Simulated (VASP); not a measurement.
# How the atoms of CoSi vibrate

CoSi, cubic, space group P2₁3 (No. 198). Drawn are two of the zone-centre modes. The arrows give direction and relative size of each atom's displacement. Modes computed with PBE+U in VASP (6 × 6 × 6 k-points), at the computed lattice constants.

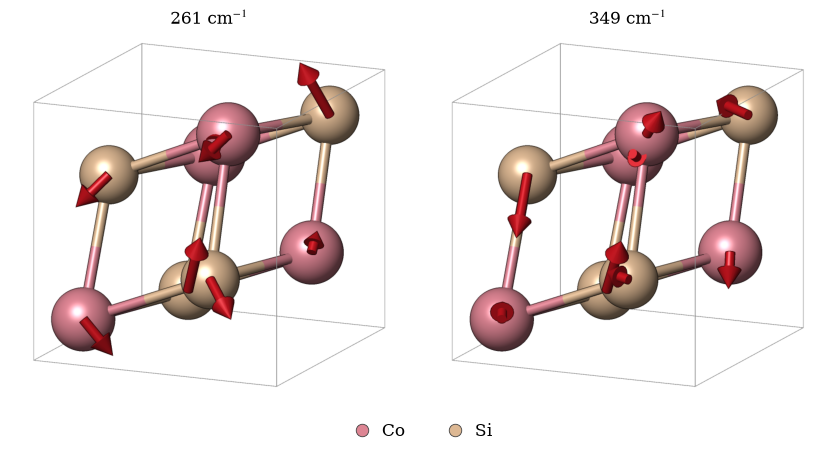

- The mode at 261 cm⁻¹ is threefold, so the motion can also point elsewhere; in it Si has 55 % of the kinetic energy.
- The mode at 349 cm⁻¹ is threefold, so the motion can also point elsewhere; in it Si has 59 % of the kinetic energy.

The run is spin-polarised.

Cost of the run (VASP, finite displacements, PBE+U, spin-polarised, CoSi, 8 atoms, k-mesh 6×6×6, cutoff 450 eV): 5.7 min of wall time on 8 MPI ranks of Intel Xeon 6975P-C (Granite Rapids), shared host.
